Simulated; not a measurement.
**CsSnBr3 (Pm-3m): how ε∞ follows the gap**

The empty bands of CsSnBr3 (Pm-3m) are shifted up rigidly by Δ, and ε∞ is computed for each shift.

The structure is cubic, space group Pm-3m (No. 221). Conventional cell: a = 5.839 Å, b = 5.839 Å, c = 5.839 Å, α = 90.00°, β = 90.00°, γ = 90.00°. Cs on site a is surrounded by 12 Br at 4.13 Å. Sn on site b is surrounded by 6 Br at 2.92 Å. Br on site c has 2 Sn at 2.92 Å as nearest neighbours.

Method: PBE, independent particles, k-mesh 4×4×4 with interpolation inside its cells, Gaussian parameter 0.1 eV.

Launch of the response step: `dft run input.yaml --threads 4 --pin off --max-ram 8192MiB --backend cpu --events-out ev --progress --plain --runs-dir out`. The series took 2.7 min in all, on 4 threads of Intel(R) Xeon(R) Processor @ 2.50GHz (Skylake/Cascade Lake), with other jobs on the host.

```
Δ (eV)     ε∞
  0.00  7.297
  0.40  6.415
  0.80      ?
  1.20  5.381
  1.60  5.031
  2.00  4.745
```

With one effective transition at E₀ and fixed dipole strength, ε∞ − 1 = A/(E₀ + Δ), so 1/(ε∞ − 1) is linear in Δ.

Working, on the rows shown:

| x = Δ (eV) | y = 1/(ε∞ − 1) |
| --- | --- |
| 0 | 0.158806 |
| 0.4 | 0.184672 |
| 1.2 | 0.228258 |
| 1.6 | 0.248077 |
| 2 | 0.267023 |

Means: x̄ = 1.04, ȳ = 0.21737. Σ(x − x̄)(y − ȳ) = 0.1484, Σ(x − x̄)² = 2.752. Slope = 0.1484 / 2.752 = 0.05394; intercept = ȳ − slope · x̄ = 0.16127. Turned back into ε∞, the line misses the rows shown by at most 0.096.

Question: What does the fit predict for the withheld row, and how well does it do?

Answer: At x = 0.8 the line gives y = 0.20442, that is 5.892. The run gave 5.823, so the interpolation is off by 0.069, 3 % of the range in the table.

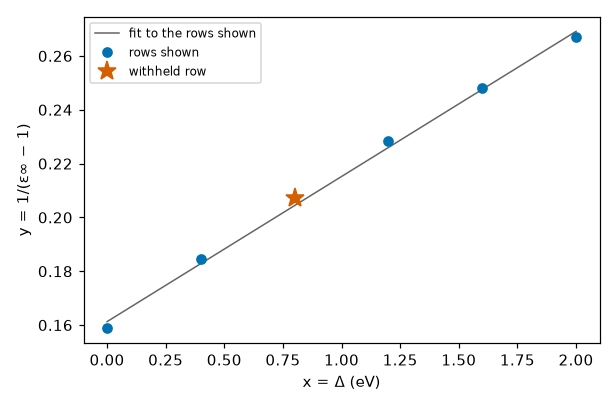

Refitted with all rows, the slope is 0.05373 and the intercept 0.16197. These give E₀ = intercept/slope = 3.0 eV, far above the least direct gap of 0.50 eV: most of the screening comes from transitions well over the edge. Over the first step ε∞ falls by 30 % per eV. Excitons are left out and so are local fields; PBE gaps are as a rule too small. Spin-orbit coupling is left out.

[Logs are printed without paths, hosts, clocks, repeated set-up lines and the standing remarks that a program may print on its own settings, such as how far it seeks lower states.]
